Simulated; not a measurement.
**BNHS+ (triplet): one geometry, many settings**

Aim: run BNHS+ (triplet) at one geometry under a spread of methods and options, and see what each costs and gives.

Computed with an electronic-structure code, Gaussian basis. Level: the settings change from run to run.

32 further runs of the same task are left out: 6 for a known fault of the program, 14 that didn't finish, 12 set aside as unsound or not needed. Runs told in other sessions of the task aren't counted.

## (1) The geometry

The geometry is a PBE0/def2-TZVP stationary point (not a proven minimum) of the parent state, kept for this charge and spin.

4 atoms, charge 1, spin multiplicity 3.

Atoms are counted from 1 here; the program's logs count them from 0.

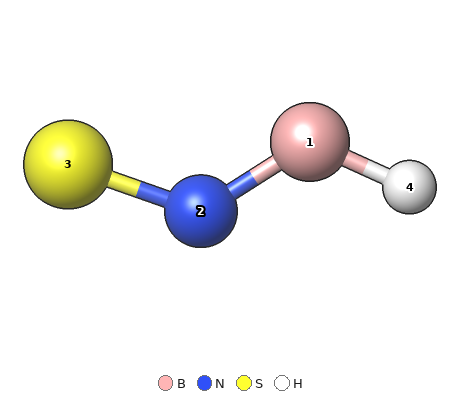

The structure; boron pink, nitrogen blue, sulfur yellow, hydrogen white; atoms are numbered from 1 in the order of the file.

## (2) CCSD on ROHF/6-31G

Contents of in.yaml:

```yaml
crystal:
  periodic: [false, false, false]
  atoms:
    - {symbol: B, position_ang: [0.000000, -0.350038, 1.730287]}
    - {symbol: N, position_ang: [0.000000, 0.423569, 0.546386]}
    - {symbol: S, position_ang: [0.000000, -0.071192, -0.910810]}
    - {symbol: H, position_ang: [0.000000, 0.133189, 2.823497]}
basis:
  gaussian: {orbitals: 6-31G}
total_charge: 1
magnetization: {spin_polarized: false, initial_magnetization: 2}
correlation: {method: ccsd, electrons: outside_noble_gas}
```

Started as:

```
dft run in.yaml --threads 1 --pin off --events-out ev --progress --plain --max-ram 2393MiB
```

The log of the run:

```text
Functional definition: HF
  name "HF"
  cite "Fock, Z. Phys. 61, 126 (1930) doi:10.1007/BF01340294"
  parent pbe
  exchange = exact_x
  correlation = 0
430 factors; integrals over basis functions are off by at most 2.6e-4 eV
mean field evaluation 1: about -12968.9378 eV, gradient 4.0e1 eV
mean field evaluation 2: about -12969.0426 eV, gradient 4.0e1 eV
mean field evaluation 4: about -12972.9898 eV, gradient 4.9e0 eV
mean field evaluation 8: about -12973.1051 eV, gradient 1.1e0 eV
mean field evaluation 16: about -12968.9418 eV, gradient 4.0e1 eV
mean field evaluation 32: about -12970.9355 eV, gradient 3.4e-3 eV
mean field evaluation 64: about -12972.6912 eV, gradient 7.7e0 eV
mean field evaluation 96: about -12970.9355 eV, gradient 6.2e-3 eV
mean field evaluation 128: about -12969.6007 eV, gradient 3.6e-4 eV
mean field evaluation 160: about -12964.9458 eV, gradient 4.1e1 eV
mean field evaluation 192: about -12970.9354 eV, gradient 3.5e-2 eV
mean field evaluation 224: about -12967.2235 eV, gradient 1.1e-1 eV
mean field evaluation 256: about -12967.1397 eV, gradient 2.9e0 eV
mean field evaluation 288: about -12973.0961 eV, gradient 4.4e-1 eV
mean field evaluation 320: about -12968.2510 eV, gradient 4.3e-3 eV
mean field evaluation 352: about -12969.6007 eV, gradient 6.7e-3 eV
mean field -12973.11114412 eV, -476.7530410558 hartree, gradient 5.3e-6 eV, S^2 2.000000; 5 other end points of the search recorded, 0 dependent functions left out
mean field evaluation 384: about -12969.6028 eV, gradient 1.4e-1 eV
determinant -12973.11114412 eV, -476.7530410558 hartree, with singles and doubles -12979.21107627 eV, -476.9772094278 hartree
determinant -12970.93549313 eV, -476.6730873566 hartree, with singles and doubles -12977.24228165 eV, -476.9048575600 hartree
7 core orbitals not correlated: weight in the atoms' cores, before any rotation towards them, 1.000 or more for the frozen orbitals, at most 0.000 for the correlated occupied ones
reference -12973.11114412 eV, -476.7530410558 hartree; 8, 6 occupied and 18, 20 virtual orbitals, 430 factors
second order -5.66714296 eV of doubles, -0.08568164 eV of singles
cycle   1  -6.10032138 eV  change   -3.9e-4 eV  update   4.2e-3
cycle   2  -6.10341423 eV  change   -3.1e-3 eV  update   3.2e-3
cycle   3  -6.10234591 eV  change    1.1e-3 eV  update   1.8e-3
cycle   4  -6.10372590 eV  change   -1.4e-3 eV  update   8.1e-4
cycle   5  -6.10431701 eV  change   -5.9e-4 eV  update   2.9e-4
cycle   6  -6.10479611 eV  change   -4.8e-4 eV  update   1.1e-4
cycle   7  -6.10473498 eV  change    6.1e-5 eV  update   5.4e-5
cycle   8  -6.10469374 eV  change    4.1e-5 eV  update   2.1e-5
cycle   9  -6.10468284 eV  change    1.1e-5 eV  update   8.6e-6
WARN: the results are in doubt because among natural orbitals full CI differs from the method by -0.131 eV
Total energy: -12979.21582696 eV, -476.9773840122 hartree
In doubt: among natural orbitals full CI differs from the method by -0.131 eV
```

Run time: 1.8 s. Hardware: 1 thread of AMD EPYC 7B13, shared host.

From the report: correlation -6.1047 eV; T1 0.040; largest double amplitude 0.06. Mind the lines of doubt at the end of the log.

## (3) BCCD(T) on UHF/cc-pVDZ

Edit in.yaml of step 2 so:

```diff
@@ -8,5 +8,5 @@
 basis:
-  gaussian: {orbitals: 6-31G}
+  gaussian: {orbitals: cc-pVDZ, point_charges: [{charge: -1.00, position_ang: [4.043, 0.342, 0.256]}]}
 total_charge: 1
-magnetization: {spin_polarized: false, initial_magnetization: 2}
-correlation: {method: ccsd, electrons: outside_noble_gas}
+magnetization: {spin_polarized: true, initial_magnetization: 2}
+correlation: {method: bccd_t, electrons: outside_noble_gas, diis_vectors: 1}
```

Launched as before.

The log of the run:

```text
Functional definition: HF
  name "HF"
  cite "Fock, Z. Phys. 61, 126 (1930) doi:10.1007/BF01340294"
  parent pbe
  exchange = exact_x
  correlation = 0
505 factors; integrals over basis functions are off by at most 1.2e-3 eV
mean field evaluation 1: about -12975.3947 eV, gradient 3.0e1 eV
mean field evaluation 2: about -12975.5075 eV, gradient 3.0e1 eV
mean field evaluation 4: about -12979.7418 eV, gradient 2.9e0 eV
mean field evaluation 8: about -12979.8371 eV, gradient 3.7e-1 eV
mean field evaluation 16: about -12979.8429 eV, gradient 2.1e-5 eV
mean field evaluation 32: about -12979.3973 eV, gradient 3.3e0 eV
mean field evaluation 64: about -12966.9276 eV, gradient 1.1e1 eV
mean field evaluation 96: about -12976.9454 eV, gradient 8.0e-1 eV
mean field evaluation 128: about -12968.1326 eV, gradient 8.6e0 eV
mean field evaluation 160: about -12976.3717 eV, gradient 6.9e-3 eV
mean field evaluation 192: about -12975.7110 eV, gradient 1.3e-1 eV
mean field evaluation 224: about -12977.8933 eV, gradient 2.5e-1 eV
mean field -12979.84288768 eV, -477.0004280688 hartree, gradient 2.3e-6 eV, S^2 2.025424; 7 other end points of the search recorded, 0 dependent functions left out
determinant -12979.84288768 eV, -477.0004280688 hartree, with singles and doubles -12989.53198252 eV, -477.3564957368 hartree
determinant -12978.25782266 eV, -476.9421780035 hartree, with singles and doubles -12987.61879308 eV, -477.2861873214 hartree
determinant -12976.94520448 eV, -476.8939401752 hartree, with singles and doubles -12985.29687656 eV, -477.2008584634 hartree
determinant -12976.37166948 eV, -476.8728631527 hartree, with singles and doubles -12985.09981753 eV, -477.1936166774 hartree
7 core orbitals not correlated: weight in the atoms' cores, before any rotation towards them, 1.000 or more for the frozen orbitals, at most 0.000 for the correlated occupied ones
reference -12979.84288768 eV, -477.0004280688 hartree; 8, 6 occupied and 36, 38 virtual orbitals, 505 factors
second order -9.00421582 eV of doubles, -0.00000000 eV of singles
cycle   1  -9.63512916 eV  change    5.4e-2 eV  update   2.6e-2
cycle   2  -9.64859643 eV  change   -1.3e-2 eV  update   1.1e-2
cycle   3  -9.65128776 eV  change   -2.7e-3 eV  update   4.3e-3
cycle   4  -9.64882140 eV  change    2.5e-3 eV  update   2.8e-3
cycle   5  -9.65029849 eV  change   -1.5e-3 eV  update   2.2e-3
cycle   6  -9.64875253 eV  change    1.5e-3 eV  update   1.5e-3
cycle   7  -9.64920708 eV  change   -4.5e-4 eV  update   1.1e-3
cycle   8  -9.64905733 eV  change    1.5e-4 eV  update   9.3e-4
cycle   9  -9.64928004 eV  change   -2.2e-4 eV  update   7.4e-4
cycle  10  -9.64896134 eV  change    3.2e-4 eV  update   5.4e-4
cycle  11  -9.64910897 eV  change   -1.5e-4 eV  update   4.0e-4
cycle  12  -9.64904410 eV  change    6.5e-5 eV  update   3.4e-4
cycle  13  -9.64908062 eV  change   -3.7e-5 eV  update   2.8e-4
cycle  14  -9.64895882 eV  change    1.2e-4 eV  update   2.1e-4
cycle  15  -9.64902921 eV  change   -7.0e-5 eV  update   1.5e-4
cycle  16  -9.64900098 eV  change    2.8e-5 eV  update   1.2e-4
cycle  17  -9.64900830 eV  change   -7.3e-6 eV  update   9.9e-5
cycle  18  -9.64896462 eV  change    4.4e-5 eV  update   7.8e-5
cycle  19  -9.64899309 eV  change   -2.8e-5 eV  update   4.9e-5
cycle  20  -9.64898101 eV  change    1.2e-5 eV  update   4.1e-5
cycle  21  -9.64898261 eV  change   -1.6e-6 eV  update   3.2e-5
cycle  22  -9.64896896 eV  change    1.4e-5 eV  update   2.6e-5
cycle  23  -9.64897856 eV  change   -9.6e-6 eV  update   1.5e-5
perturbative correction -0.48587647 eV, -0.0178556309 hartree
Total energy: -12989.97774272 eV, -477.3728771217 hartree
```

It took 6.5 s on 1 thread of AMD EPYC 7B13, shared host.

From the report: ⟨S²⟩ of the determinant 2.025 (pure triplet: 2.00); correlation -10.1349 eV; largest double amplitude 0.05.

## (4) CISD/def2-mTZVP

Contents of in.yaml:

```yaml
crystal:
  periodic: [false, false, false]
  atoms:
    - {symbol: B, position_ang: [0.000000, -0.350038, 1.730287]}
    - {symbol: N, position_ang: [0.000000, 0.423569, 0.546386]}
    - {symbol: S, position_ang: [0.000000, -0.071192, -0.910810]}
    - {symbol: H, position_ang: [0.000000, 0.133189, 2.823497]}
basis:
  gaussian: {orbitals: def2-mTZVP}
total_charge: 1
magnetization: {spin_polarized: false, initial_magnetization: 2}
correlation: {active_space: {ras: {orbitals: [6, 2, 48], electrons: 14, max_holes: 2, max_particles: 2}, fixed_orbitals: true}}
```

Same command.

The log of the run:

```text
Functional definition: HF
  name "HF"
  cite "Fock, Z. Phys. 61, 126 (1930) doi:10.1007/BF01340294"
  parent pbe
  exchange = exact_x
  correlation = 0
559 factors; integrals over basis functions are off by at most 9.9e-4 eV
mean field evaluation 1: about -12971.7378 eV, gradient 4.7e1 eV
mean field evaluation 2: about -12971.7438 eV, gradient 4.7e1 eV
mean field evaluation 4: about -12976.6426 eV, gradient 6.8e0 eV
mean field evaluation 8: about -12976.8182 eV, gradient 4.7e-1 eV
mean field evaluation 16: about -12974.7594 eV, gradient 1.6e-1 eV
mean field evaluation 32: about -12974.8615 eV, gradient 1.1e0 eV
mean field evaluation 64: about -12976.8120 eV, gradient 4.7e-1 eV
mean field -12976.81985070 eV, -476.8893335089 hartree, gradient 2.3e-6 eV, S^2 2.000000; 5 other end points of the search recorded, 0 dependent functions left out
reference -12976.81985070 eV, -476.8893335089 hartree; 15, 13 occupied and 48, 50 virtual orbitals, 559 factors
state -12985.91110806 eV, -477.2234310543 hartree
Total energy: -12985.91110806 eV, -477.2234310543 hartree
```

Run time: 14 s. Hardware: 1 thread of AMD EPYC 7B13, shared host; peak memory 0.26 GiB.

From the report: 363,282 determinants.

## (5) BCCD on ROHF/STO-3G

Contents of in.yaml:

```yaml
crystal:
  periodic: [false, false, false]
  atoms:
    - {symbol: B, position_ang: [0.000000, -0.350038, 1.730287]}
    - {symbol: N, position_ang: [0.000000, 0.423569, 0.546386]}
    - {symbol: S, position_ang: [0.000000, -0.071192, -0.910810]}
    - {symbol: H, position_ang: [0.000000, 0.133189, 2.823497]}
basis:
  gaussian: {orbitals: STO-3G, point_charges: [{charge: 1.00, position_ang: [3.333, 0.272, -0.690]}]}
total_charge: 1
magnetization: {spin_polarized: false, initial_magnetization: 2}
correlation: {method: bccd, electrons: outside_noble_gas, diis_vectors: 1}
scf: {omitted_lower_state_checks: [cluster_reference]}
```

Same command.

The log of the run:

```text
Functional definition: HF
  name "HF"
  cite "Fock, Z. Phys. 61, 126 (1930) doi:10.1007/BF01340294"
  parent pbe
  exchange = exact_x
  correlation = 0
these checks for a lower state are left out or cut short: cluster_reference
240 factors; integrals over basis functions are off by at most 6.9e-5 eV
mean field evaluation 1: about -12825.2598 eV, gradient 2.5e1 eV
mean field evaluation 2: about -12825.3095 eV, gradient 2.5e1 eV
mean field evaluation 4: about -12827.9437 eV, gradient 2.9e0 eV
mean field evaluation 8: about -12828.0079 eV, gradient 5.3e-2 eV
mean field evaluation 16: about -12827.2292 eV, gradient 4.9e0 eV
mean field -12828.00525195 eV, -471.4204978750 hartree, gradient 1.3e-6 eV, S^2 2.000000; 2 other end points of the search recorded, 0 dependent functions left out
7 core orbitals not correlated: weight in the atoms' cores, before any rotation towards them, 1.000 or more for the frozen orbitals, at most 0.000 for the correlated occupied ones
reference -12828.00525195 eV, -471.4204978750 hartree; 8, 6 occupied and 5, 7 virtual orbitals, 240 factors
second order -3.78611511 eV of doubles, -0.03344185 eV of singles
cycle   1  -3.82056892 eV  change   -2.2e-5 eV  update   1.4e-1
cycle   2  -4.18193564 eV  change   -3.6e-1 eV  update   6.5e-2
cycle   3  -4.22585563 eV  change   -4.4e-2 eV  update   3.8e-2
cycle   4  -4.30093213 eV  change   -7.5e-2 eV  update   2.5e-2
cycle   5  -4.31362323 eV  change   -1.3e-2 eV  update   1.7e-2
cycle   6  -4.32152127 eV  change   -7.9e-3 eV  update   1.0e-2
cycle   7  -4.31381557 eV  change    7.7e-3 eV  update   8.0e-3
cycle   8  -4.31922075 eV  change   -5.4e-3 eV  update   6.8e-3
cycle   9  -4.31269132 eV  change    6.5e-3 eV  update   5.4e-3
cycle  10  -4.32005707 eV  change   -7.4e-3 eV  update   4.1e-3
cycle  11  -4.31619859 eV  change    3.9e-3 eV  update   3.2e-3
cycle  12  -4.31846316 eV  change   -2.3e-3 eV  update   2.7e-3
cycle  13  -4.31649350 eV  change    2.0e-3 eV  update   2.3e-3
cycle  14  -4.31947605 eV  change   -3.0e-3 eV  update   1.8e-3
cycle  15  -4.31738015 eV  change    2.1e-3 eV  update   1.3e-3
cycle  16  -4.31842954 eV  change   -1.0e-3 eV  update   1.1e-3
cycle  17  -4.31775609 eV  change    6.7e-4 eV  update   9.5e-4
cycle  18  -4.31886637 eV  change   -1.1e-3 eV  update   7.8e-4
cycle  19  -4.31787944 eV  change    9.9e-4 eV  update   5.7e-4
cycle  20  -4.31843464 eV  change   -5.6e-4 eV  update   4.7e-4
cycle  21  -4.31817756 eV  change    2.6e-4 eV  update   3.9e-4
cycle  22  -4.31855419 eV  change   -3.8e-4 eV  update   3.3e-4
cycle  23  -4.31814392 eV  change    4.1e-4 eV  update   2.5e-4
cycle  24  -4.31842989 eV  change   -2.9e-4 eV  update   2.0e-4
cycle  25  -4.31830588 eV  change    1.2e-4 eV  update   1.6e-4
cycle  26  -4.31842904 eV  change   -1.2e-4 eV  update   1.4e-4
cycle  27  -4.31827527 eV  change    1.5e-4 eV  update   1.1e-4
cycle  28  -4.31841446 eV  change   -1.4e-4 eV  update   8.3e-5
cycle  29  -4.31834457 eV  change    7.0e-5 eV  update   6.7e-5
cycle  30  -4.31838806 eV  change   -4.3e-5 eV  update   5.7e-5
cycle  31  -4.31833623 eV  change    5.2e-5 eV  update   4.8e-5
cycle  32  -4.31839768 eV  change   -6.1e-5 eV  update   3.7e-5
cycle  33  -4.31835869 eV  change    3.9e-5 eV  update   2.8e-5
cycle  34  -4.31837809 eV  change   -1.9e-5 eV  update   2.4e-5
cycle  35  -4.31836150 eV  change    1.7e-5 eV  update   2.0e-5
cycle  36  -4.31838665 eV  change   -2.5e-5 eV  update   1.6e-5
cycle  37  -4.31836665 eV  change    2.0e-5 eV  update   1.2e-5
cycle  38  -4.31837684 eV  change   -1.0e-5 eV  update   1.0e-5
cycle  39  -4.31837129 eV  change    5.6e-6 eV  update   8.5e-6
WARN: the results are in doubt because among natural orbitals full CI differs from the method by -0.250 eV
Total energy: -12832.32362324 eV, -471.5791950928 hartree
In doubt: among natural orbitals full CI differs from the method by -0.250 eV
Checks for a lower state left out: cluster_reference
```

It took 0.42 s on 1 thread of AMD EPYC 7B13, shared host.

From the report: correlation -4.3184 eV; largest double amplitude 0.07. Mind the lines of doubt at the end of the log.

## (6) BCCD(T) on UHF/STO-3G

Contents of in.yaml:

```yaml
crystal:
  periodic: [false, false, false]
  atoms:
    - {symbol: B, position_ang: [0.000000, -0.350038, 1.730287]}
    - {symbol: N, position_ang: [0.000000, 0.423569, 0.546386]}
    - {symbol: S, position_ang: [0.000000, -0.071192, -0.910810]}
    - {symbol: H, position_ang: [0.000000, 0.133189, 2.823497]}
basis:
  gaussian: {orbitals: STO-3G}
total_charge: 1
magnetization: {spin_polarized: true, initial_magnetization: 2}
correlation: {method: bccd_t, electrons: valence}
```

The command is unchanged.

The log of the run:

```text
Functional definition: HF
  name "HF"
  cite "Fock, Z. Phys. 61, 126 (1930) doi:10.1007/BF01340294"
  parent pbe
  exchange = exact_x
  correlation = 0
240 factors; integrals over basis functions are off by at most 6.9e-5 eV
mean field evaluation 1: about -12829.0425 eV, gradient 1.9e1 eV
mean field evaluation 2: about -12829.0916 eV, gradient 1.9e1 eV
mean field evaluation 4: about -12831.8048 eV, gradient 1.8e0 eV
mean field evaluation 8: about -12831.9042 eV, gradient 4.0e-1 eV
mean field evaluation 16: about -12831.9911 eV, gradient 3.9e-2 eV
mean field evaluation 32: about -12831.9433 eV, gradient 5.5e-1 eV
mean field evaluation 64: about -12830.4158 eV, gradient 8.3e-5 eV
mean field evaluation 96: about -12830.2746 eV, gradient 1.6e0 eV
mean field evaluation 128: about -12829.7285 eV, gradient 2.7e-1 eV
mean field evaluation 160: about -12830.2323 eV, gradient 2.2e-1 eV
mean field evaluation 192: about -12829.5914 eV, gradient 2.5e0 eV
mean field evaluation 224: about -12826.5546 eV, gradient 1.8e-2 eV
mean field evaluation 256: about -12828.3154 eV, gradient 2.7e-2 eV
mean field evaluation 288: about -12829.4147 eV, gradient 4.0e-3 eV
mean field evaluation 320: about -12831.9672 eV, gradient 4.3e-1 eV
mean field evaluation 352: about -12831.9840 eV, gradient 2.2e-1 eV
mean field evaluation 384: about -12829.3436 eV, gradient 9.9e-1 eV
mean field evaluation 416: about -12826.4120 eV, gradient 2.9e0 eV
mean field evaluation 448: about -12828.3191 eV, gradient 6.8e-2 eV
mean field evaluation 480: about -12828.5613 eV, gradient 4.0e-2 eV
mean field evaluation 512: about -12826.9690 eV, gradient 4.7e0 eV
mean field evaluation 544: about -12830.1841 eV, gradient 8.6e-2 eV
mean field -12831.99115404 eV, -471.5669770751 hartree, gradient 2.9e-6 eV, S^2 2.267323; 15 other end points of the search recorded, 0 dependent functions left out
determinant -12831.99115404 eV, -471.5669770751 hartree, with singles and doubles -12836.29364393 eV, -471.7250906621 hartree
determinant -12830.41579421 eV, -471.5090836689 hartree, with singles and doubles -12834.36530607 eV, -471.6542255529 hartree
determinant -12830.32969392 eV, -471.5059195417 hartree, with singles and doubles -12834.35536902 eV, -471.6538603731 hartree
determinant -12830.23219022 eV, -471.5023363469 hartree, with singles and doubles -12833.66902254 eV, -471.6286376049 hartree
determinant -12829.72591362 eV, -471.4837310250 hartree, with singles and doubles -12834.37762658 eV, -471.6546783232 hartree
determinant -12829.41473962 eV, -471.4722955914 hartree, with singles and doubles -12832.07288033 eV, -471.5699804609 hartree
determinant -12828.56014691 eV, -471.4408898887 hartree, with singles and doubles -12831.85952123 eV, -471.5621396584 hartree
7 core orbitals not correlated: weight in the atoms' cores, before any rotation towards them, 1.000 or more for the frozen orbitals, at most 0.000 for the correlated occupied ones
reference -12831.99115404 eV, -471.5669770751 hartree; 8, 6 occupied and 5, 7 virtual orbitals, 240 factors
second order -3.31661432 eV of doubles, -0.00000000 eV of singles
cycle   1  -4.22610530 eV  change    7.6e-2 eV  update   4.0e-2
cycle   2  -4.25763989 eV  change   -3.2e-2 eV  update   1.6e-2
cycle   3  -4.23651916 eV  change    2.1e-2 eV  update   1.0e-2
cycle   4  -4.23130859 eV  change    5.2e-3 eV  update   7.4e-3
cycle   5  -4.22763855 eV  change    3.7e-3 eV  update   4.3e-3
cycle   6  -4.23000715 eV  change   -2.4e-3 eV  update   2.3e-3
cycle   7  -4.22870548 eV  change    1.3e-3 eV  update   1.3e-3
cycle   8  -4.22871612 eV  change   -1.1e-5 eV  update   7.0e-4
cycle   9  -4.22848144 eV  change    2.3e-4 eV  update   3.4e-4
cycle  10  -4.22842107 eV  change    6.0e-5 eV  update   1.7e-4
cycle  11  -4.22837364 eV  change    4.7e-5 eV  update   7.1e-5
cycle  12  -4.22836124 eV  change    1.2e-5 eV  update   2.9e-5
cycle  13  -4.22837057 eV  change   -9.3e-6 eV  update   1.4e-5
cycle  14  -4.22837679 eV  change   -6.2e-6 eV  update   6.7e-6
perturbative correction -0.27565397 eV, -0.0101300965 hartree
WARN: the results are in doubt because among natural orbitals full CI differs from the method by -0.111 eV
Total energy: -12836.49518480 eV, -471.7324971524 hartree
In doubt: among natural orbitals full CI differs from the method by -0.111 eV
```

Run time: 1.3 s. Hardware: 1 thread of AMD EPYC 7B13, shared host.

From the report: ⟨S²⟩ of the determinant 2.267 (pure triplet: 2.00); correlation -4.5040 eV; largest double amplitude 0.09. The program marks this result as in doubt; its last lines say why.

(Part 1 of 2 ends here.)
